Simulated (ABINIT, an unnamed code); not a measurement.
# KCl (Pm-3m): third-order response, part 3 of 3

Aim: Raman and infrared lines of KCl (Pm-3m).

ABINIT 10.8.3; DFT LDA, scalar-relativistic, plane waves, PseudoDojo norm-conserving pseudopotentials.

So far, mean static dielectric tensor (ions relaxed, fixed cell): step 6 (modes with the sum rule) 7.01.

### Step 8. Cross-check with the unnamed code

A second program on the same cell, potentials, cutoff and meshes tests the implementation of the phonon response, not its convergence. Its field response is summed in its own way.

This step: DFT LDA, scalar-relativistic, plane waves, PseudoDojo norm-conserving pseudopotentials (unnamed code).

The input, input.yaml:

```yaml
crystal:
  lattice:
    - [3.6353676981, 0.0, 0.0]
    - [0.0, 3.6353676981, 0.0]
    - [0.0, 0.0, 3.6353676981]
  atoms:
    - { symbol: K, position: [0.0, 0.0, 0.0] }
    - { symbol: Cl, position: [0.5, 0.5, 0.5] }
kpoints:
  mp_grid: { grid: [6, 6, 6] }
hamiltonian:
  xc: lda
  pseudopotentials: { kind: nc, accuracy: standard }
scf:
  occupations: { method: fixed }
output:
  eigenvalues: true
basis:
  ecutwfc: 870.764
phonons:
  method: dfpt
  dielectric: true
  rigid_motions: translations
  raman: true
```

Launch:

```console
dft run input.yaml --threads 2 --pin off --max-ram 4096MiB --backend cpu --events-out ev --progress --plain --runs-dir out
```

The program printed:

```text
Warning: basis.ecutwfc = 870.764 eV is below the records' recommended 979.609905 eV, and the density's cutoff is lower with it unless basis.ecutrho_ratio is high enough to keep the records' density cutoff: compare with a run at a higher cutoff
Engine: dft, aarch64-unknown-linux-gnu
Pseudopotentials: kind: nc
Pseudopotential: K, nc, valence charge 9, recommended cutoff 979.609905 eV (normal), K.nc.paw (PseudoDojo's, or run here from an input of PseudoDojo's; its table is named by hamiltonian.pseudopotentials.accuracy)
Pseudopotential: Cl, nc, valence charge 7, recommended cutoff 761.918815 eV (normal), Cl.nc.paw (PseudoDojo's, or run here from an input of PseudoDojo's; its table is named by hamiltonian.pseudopotentials.accuracy)
Functional definition: SPW92
  exchange = slater_x
  correlation = pw_c
Crystal: 2 atoms, lattice volume = 48.045 Å³
Basis set: ecut = 870.764 eV, 2801 PW (Γ), exchange–correlation on 72×72×72 points (8 copies of the dense FFT grid, shifted against one another)
Bands: 12, of which v1, the nominal top of the filled ones, is band 8 counted from 1 (7 counted from 0)
Symmetry: 48 space group operations
k-points: 40 of 216 (irreducible under 8 space group operations, time reversal used)
Non-local potential: K, projectors of the file, l = 0: 2, l = 1: 2, l = 2: 2
Non-local potential: Cl, projectors of the file, l = 0: 2, l = 1: 2, l = 2: 2
Initial density: superposition of atomic densities (chi_scale 0.1, normalization cell, long waves kept (reshape's long-wave potential 0.00 eV rms))
Initial wavefunctions: pseudopotential atomic-orbital guess
Functional: x = slater, c = lda
SCF iter   1: F=—  HF=-1265.264191 eV  |F-HF|=—  |Δ(HF+E_count)|=         —  Δρ=5.39e-2  dr2=2.18e0  ethr=3.10e-3  ⟨swp⟩=6.5  Hψ=3101  notcnv=0  defer=67
preconditioner: auto → none  [insulator: Δε(μ)=3.746 eV  Ē_g=15.015 eV  n_scr=6 (ndim 8)  ℏωp=20.0 eV  f_vac=0.000  ε∞_Penn≈2.8]
SCF iter   2: F=—  HF=-1264.392330 eV  |F-HF|=—  |Δ(HF+E_count)|=   8.72e-1  Δρ=1.40e-2  dr2=1.10e-1  ethr=3.10e-3  ⟨swp⟩=4.0  Hψ=1537  notcnv=0  defer=44
SCF iter   3: F=—  HF=-1264.359377 eV  |F-HF|=—  |Δ(HF+E_count)|=   3.30e-2  Δρ=4.81e-3  dr2=8.74e-3  ethr=6.87e-4  ⟨swp⟩=2.4  Hψ=725  notcnv=0  defer=74
SCF iter   4: F=—  HF=-1264.358148 eV  |F-HF|=—  |Δ(HF+E_count)|=   1.23e-3  Δρ=1.18e-3  dr2=3.86e-4  ethr=5.46e-5  ⟨swp⟩=4.0  Hψ=909  notcnv=0  defer=74
SCF iter   5: F=—  HF=-1264.358192 eV  |F-HF|=—  |Δ(HF+E_count)|=   4.40e-5  Δρ=7.72e-5  dr2=3.59e-6  ethr=2.41e-6  ⟨swp⟩=2.5  Hψ=690  notcnv=0  defer=74
SCF iter   6: F=—  HF=-1264.358191 eV  |F-HF|=—  |Δ(HF+E_count)|=   1.01e-6  Δρ=2.03e-5  dr2=2.34e-7  ethr=2.24e-8  ⟨swp⟩=2.5  Hψ=821  notcnv=0  defer=47
SCF iter   7: F=—  HF=-1264.358190 eV  |F-HF|=—  |Δ(HF+E_count)|=   6.83e-7  Δρ=3.57e-6  dr2=6.63e-9  ethr=1.46e-9  ⟨swp⟩=2.0  Hψ=608  notcnv=0  defer=24
SCF iter   8: F=—  HF=-1264.358190 eV  |F-HF|=—  |Δ(HF+E_count)|=   2.20e-9  Δρ=5.63e-7  dr2=1.34e-10  ethr=4.14e-11  ⟨swp⟩=2.8  Hψ=791  notcnv=0  defer=24
SCF iter   9: F=-1264.358190 eV  HF=-1264.358190 eV  |F-HF|=1.82e-12  |Δ(HF+E_count)|=  5.41e-11  Δρ=7.68e-8  dr2=1.69e-12  ethr=1.00e-12  ⟨swp⟩=12.3  Hψ=4347  notcnv=0
SCF 1 converged in 9 iterations: F = -1264.358190 eV  dr2 = 1.69e-12
DFPT response loops at Γ: preconditioner auto → none (the input reference at scf.mixing.eps_inf says where Resta's filter doesn't serve); β = 0.50; Broyden in place of MSR1
── the response to a field inside a basis, on 8×8×8 k-points: an SCF that follows is theirs, and a resumed run solves both again ──
Bands: 9, of which v1, the nominal top of the filled ones, is band 8 counted from 1 (7 counted from 0)
k-points: 20 of 512
Initial density: handed on by an earlier stage of this run
Initial wavefunctions: pseudopotential atomic-orbital guess (no wavefunctions were taken with the density)
Eigensolver: Dense (20 Hₖ)
SCF iter   1: F=—  HF=-1264.357587 eV  |F-HF|=—  |Δ(HF+E_count)|=         —  Δρ=2.00e-4  dr2=1.34e-6  ethr=1.00e-1
preconditioner: auto → none  [insulator: Δε(μ)=5.575 eV  Ē_g=14.164 eV  n_scr=6 (ndim 8)  ℏωp=20.0 eV  f_vac=0.000  ε∞_Penn≈3.0]
SCF iter   2: F=—  HF=-1264.357587 eV  |F-HF|=—  |Δ(HF+E_count)|=   7.49e-7  Δρ=9.95e-5  dr2=3.22e-7  ethr=8.39e-9
SCF iter   3: F=—  HF=-1264.357588 eV  |F-HF|=—  |Δ(HF+E_count)|=   2.75e-7  Δρ=7.82e-6  dr2=2.68e-8  ethr=2.01e-9
SCF iter   4: F=-1264.357588 eV  HF=-1264.357588 eV  |F-HF|=1.14e-12  |Δ(HF+E_count)|=   9.23e-9  Δρ=3.94e-7  dr2=2.45e-11  ethr=1.68e-10
SCF 1 converged in 4 iterations: F = -1264.357588 eV  dr2 = 2.45e-11
DFPT response loops at Γ: mixed as the last ones told, above
DFPT response loops at Γ: mixed as the last ones told, above
SCF converged after 9 iterations
Free energy (F): -1264.358190 eV
Harris-Foulkes:  -1264.358190 eV  (|F-HF|=1.82e-12)
Internal energy: -1264.358190 eV  (E = F + TS)
E sigma→0 (E₀):  -1264.358190 eV
Fermi energy:    3.364581 eV
--- Per-component energies (eV) ---
  E_band       = -99.531154
  E_kinetic    = 432.619696
  E_local      = -863.714222  (includes V_loc(G=0)·N_el)
  E_nonlocal   = 178.356450
  E_hartree    = 211.225281
  E_xc         = -292.226063
  E_vxc        = -269.243670  (∫ρ·V_xc dr)
  E_ewald      = -930.619332
  E_smearing   = -0.000000  (= −TS)
  E_closure    = -0.000000  (closes the sum)
  Σ components = -1264.358190   (vs F -1264.358190, Δ=0.00e0)
--- Band table (eV; the first three rows and the last of 40) ---
  k-point 0: bands = [... 4 lower, -7.6754, 3.1262, 3.1262, 3.1262, 8.4898, 9.3913, 9.3913, 14.1760]
  k-point 1: bands = [... 4 lower, -7.6353, 2.4695, 3.1091, 3.1091, 9.1884, 9.6506, 10.1424, 14.0829]
  k-point 2: bands = [... 4 lower, -7.5341, 1.4591, 3.0724, 3.0724, 10.3698, 10.5596, 11.6294, 14.0597]
  k-point 39: bands = [... 4 lower, -7.9614, 1.5518, 1.5518, 1.5518, 12.3034, 12.3034, 12.3034, 13.7478]
--- Phonons (Γ-DFPT): 2 representative perturbations + reference, on 40 of 216 k-points (Σ response iterations 6) ---
  k mesh reduced under 8 symmetry operations, with k and −k counted as one. Each operation leaves every solved perturbation unchanged. A smaller set is not considered because the run solves the response to a homogeneous field
  ASR residual: 2.113e-4 → 0.000e0 eV/Å²; symmetrization residual: 1.230e-6 eV/Å²
  ASR residual per site (eV/Å²): 2.11e-4 8.81e-5
  Γ frequencies (cm⁻¹): 0.00 0.00 0.00 136.27 136.27 136.27
  ε∞ (high-frequency dielectric tensor):
        2.828334    -0.000000     0.000000
       -0.000000     2.828334     0.000000
        0.000000     0.000000     2.828334
  ε⁰ (static dielectric tensor: ions relaxed, cell fixed):
        6.993908    -0.000000    -0.000000
       -0.000000     6.993908    -0.000000
       -0.000000    -0.000000     6.993908
  ε⁰ − ε∞ (ionic part):
        4.165574    -0.000000    -0.000000
       -0.000000     4.165574    -0.000000
       -0.000000    -0.000000     4.165574
  softest optical mode at Γ: 136.27 cm⁻¹; the repairs (sum rule, projections) moved no ω² at Γ by more than (1.24 cm⁻¹)²
  Born effective charges Z* (e; rows j = field, columns β = displacement):
    site 0:
         1.18498    0.00000    0.00000
        -0.00000    1.18498    0.00000
         0.00000    0.00000    1.18498
    site 1:
        -1.18498   -0.00000    0.00000
         0.00000   -1.18498    0.00000
         0.00000    0.00000   -1.18498
  Z* charge neutrality: 5.288e-4 e pre-enforcement
  solved inside a basis spanned on kpoints, on 8×8×8 k-points: ε∞ is read to err by 5.7e-3, Z* by 9.7e-3 e (field_mesh: kpoints solves on kpoints); Z* is corrected for what the basis lacks
  Raman tensors (in the event stream and the table raman_tensors.tsv): an entry may err by 4.8e-4 Å², one of the second-order susceptibility by 3.8e-20 pm/V (basis, points and sum rule); their sum over the sites missed zero by 7.694e-21 Å² ahead of its enforcement
  optical modes at Γ without the LO–TO term, one row a degenerate level:
      ω (cm⁻¹)  modes    IR ((D/Å)²/amu)  static Raman (Å⁴/amu)  depolarisation
        136.27      3             5.2272                 0.0000               —
  optical modes at Γ + LO–TO along q̂ = [1.0000, 0.0000, 0.0000]:
      ω (cm⁻¹)  modes    IR ((D/Å)²/amu)  static Raman (Å⁴/amu)  depolarisation
        136.27      2             3.4848                 0.0000               —
        214.28      1             1.7424                 0.0000               —
  optical modes at Γ + LO–TO along q̂ = [0.0000, 1.0000, 0.0000]:
      ω (cm⁻¹)  modes    IR ((D/Å)²/amu)  static Raman (Å⁴/amu)  depolarisation
        136.27      2             3.4848                 0.0000               —
        214.28      1             1.7424                 0.0000               —
  optical modes at Γ + LO–TO along q̂ = [0.0000, 0.0000, 1.0000]:
      ω (cm⁻¹)  modes    IR ((D/Å)²/amu)  static Raman (Å⁴/amu)  depolarisation
        136.27      2             3.4848                 0.0000               —
        214.28      1             1.7424                 0.0000               —
```

Run time: 1.9 min. Hardware: 2 threads of Arm Neoverse N1, shared host; peak memory 0.57 GiB.

This step gave:

```
sum-rule residual before enforcement             : 2.11e-4 eV/Å²
miss of the charge sum rule                      : 5.29e-4 e
estimated error of the dielectric tensor         : 0.005720
estimated error of the Born charges              : 0.009729 e
mean high-frequency dielectric constant          : 2.828
largest Born charge in size (third of the trace) : 1.185 e
mean static dielectric constant                  : 6.994
```

Transverse modes. Lines of the infrared spectrum (strongest = 100):

| position (cm⁻¹) | label | IR intensity ((D/Å)²/amu), degenerate modes summed, relative |
| --- | --- | --- |
| 136 | T1u | 100 |

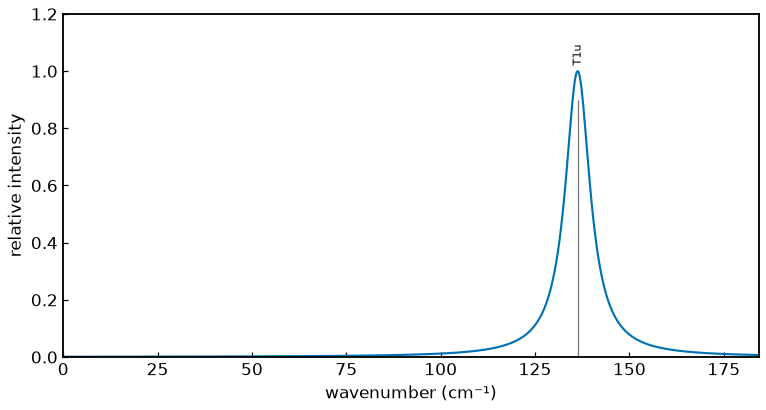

The infrared spectrum, broadened with Lorentzians of width 8 cm⁻¹; bars mark the lines.

### Step 9. The two compared: ABINIT PseudoDojo and the unnamed code, PseudoDojo

Worked out from the results:

* root-mean-square difference: 0.01 cm⁻¹
* largest difference: 0.01 cm⁻¹

Frequencies side by side, by row:

| q (reciprocal lattice) | mode | ABINIT PseudoDojo (cm⁻¹) | unnamed code, PseudoDojo (cm⁻¹) |
| --- | --- | --- | --- |
| 0 0 0 | 1 | 0 | 0 |
| 0 0 0 | 2 | 0 | 0 |
| 0 0 0 | 3 | 0 | 0 |
| 0 0 0 | 4 | 136.3 | 136.3 |
| 0 0 0 | 5 | 136.3 | 136.3 |
| 0 0 0 | 6 | 136.3 | 136.3 |

The two runs side by side. Further quantities:

| quantity | ABINIT PseudoDojo | unnamed code, PseudoDojo |
| --- | --- | --- |
| mean ε∞ | 2.835 | 2.828 |
| largest Born charge in size (e; the first before, the second after the charge sum rule) | 1.189 | 1.185 |
| summed IR intensity ((D/Å)²/amu) | 5.242 | 5.227 |
| summed Raman activity (Å⁴/amu) | 0 | 0 |

At the zone centre the largest difference (acoustic modes at Γ apart) is 0.007 % of the highest mode.

### Step 10. Outcome

* space group after relaxation: Pm-3m
* volume per atom: 24.0 Å³
* highest optical zone-centre mode (no LO-TO term): 136.3 cm⁻¹
* highest mode moved by the LO-TO term: 214.3 cm⁻¹
* mean high-frequency dielectric constant: 2.84
* largest Born charge in size (third of the trace): 1.19 e
* mean static dielectric constant: 7.01
* imaginary optical modes at the zone centre (no q mesh in this session): none
* largest difference from the unnamed code, PseudoDojo: 0.01 cm⁻¹

**Reading.** No mode is Raman active in this structure; the strongest infrared line lies at 136 cm⁻¹. At the LDA level the optical modes of KCl (Pm-3m) at the zone centre (no LO-TO term) lie at 136 cm⁻¹. Along the directions run, the highest mode that the macroscopic field moves lies at 214 cm⁻¹. Lattice motion raises the mean dielectric constant from 2.835 to 7.013. The Born charge of Cl is -1.189 e against a formal charge of -1, somewhat above it. The Lyddane-Sachs-Teller relation holds: (ωLO/ωTO)² is 2.47 and ε₀/ε∞ is 2.47. ABINIT PseudoDojo and the unnamed code, PseudoDojo agree to 0.01 cm⁻¹ (0.007 % of the highest mode compared) on all solved modes but the acoustic ones at Γ, without the LO-TO term. These are harmonic frequencies at zero temperature: anharmonic shifts and linewidths and thermal expansion are left out. The unnamed code warns that the cutoff lies 11 % under the one recommended for these files; agreement at one cutoff is not convergence. The structure comes from a database by way of an earlier relaxation and need not be the phase that is stable at ambient conditions.

[Host names and launcher messages were left out of these logs when they were recorded.]

[Logs are printed without paths, hosts, clocks, repeated set-up lines and the standing remarks that a program may print on its own settings, such as how far it seeks lower states.]

[Hosts, paths, dates, database ids (printed as entryN), source tags and the programs' standing remarks are cut or masked in the printed files.]
